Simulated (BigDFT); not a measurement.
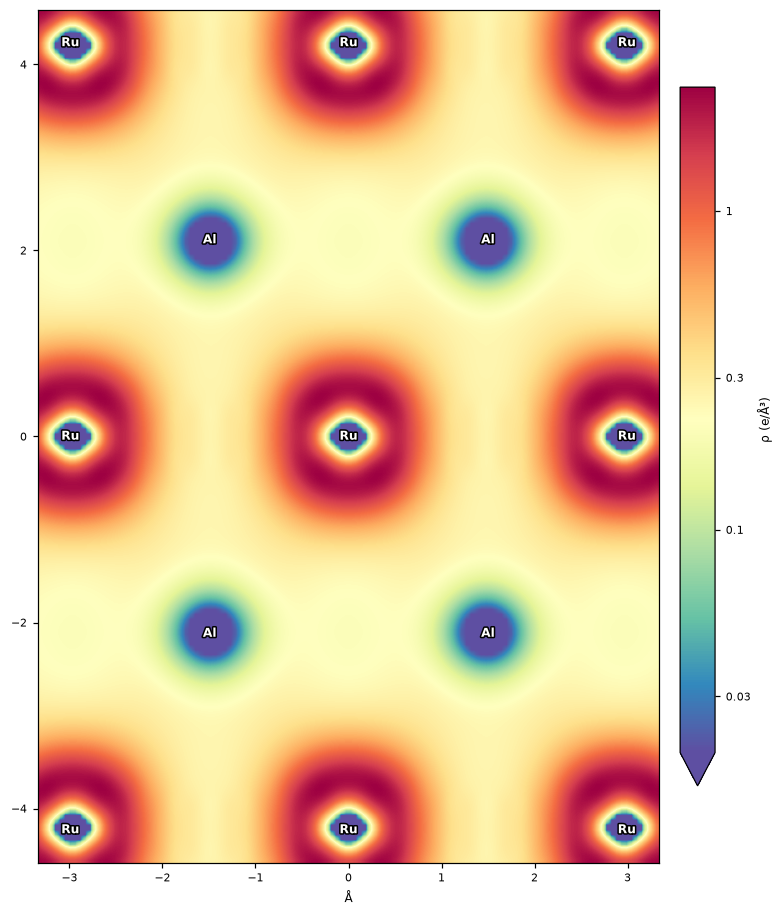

AlRu. Valence pseudo-density on the (11̄0) plane of the conventional cell.

Space group Pm-3m; computed pressure about 3 GPa in this cell.

Method: Kohn-Sham DFT of a periodic cell, PBE, GTH-PBE in BigDFT 1.9.6.

Core electrons are replaced by pseudopotentials, and the valence fields are smoothed inside the atomic spheres.

Input file:

```
dft:
  hgrids: [0.4039, 0.4039, 0.4039]
  rmult: [10.0, 8.0]
  ixc: PBE
  gnrm_cv: 3.e-05
  ncong: 1
  idsx: 6
  itermax: 4
  nrepmax: 1
  output_denspot: 22
kpt:
  method: mpgrid
  ngkpt: [7, 7, 7]
mix:
  iscf: 17
  itrpmax: 70
  rpnrm_cv: 3.e-09
  norbsempty: 6
  tel: 0.00183747
  occopt: 2
  alphamix: 0.5
  alphadiis: 1.0
ig_occupation:
  Al: {3d: 0.0, 3p: 1.0, 3s: 2.0}
  Ru: {4d: 7.0, 5p: 0.0, 5s: 1.0}
posinp:
  units: angstroem
  cell: [2.9916, 2.9916, 2.9916]
  positions:
  - {Ru: [1.4958, 1.4958, 1.4958]}
  - {Al: [0.0, 0.0, 0.0]}
```

Run with:

```sh
OMP_NUM_THREADS=1 bigdft
```

Below, planes, directions and counts refer to the conventional cell (a = 2.99 Å, b = 2.99 Å, c = 2.99 Å, α = 90.00°, β = 90.00°, γ = 90.00°).

What does the map show?

Answer.
- The plane passes through Ru and Al nuclei.
- Al–Ru (2.59 Å): the density is about 0.34 e/Å³ at the midpoint.
- Between the atoms the lowest density in this plane is 0.21 e/Å³.

Time and hardware: the PBE single point behind this took 6 min (wall time) on one thread of Intel Xeon Platinum 8259CL (Skylake/Cascade Lake). The host was shared, so the time is rough.
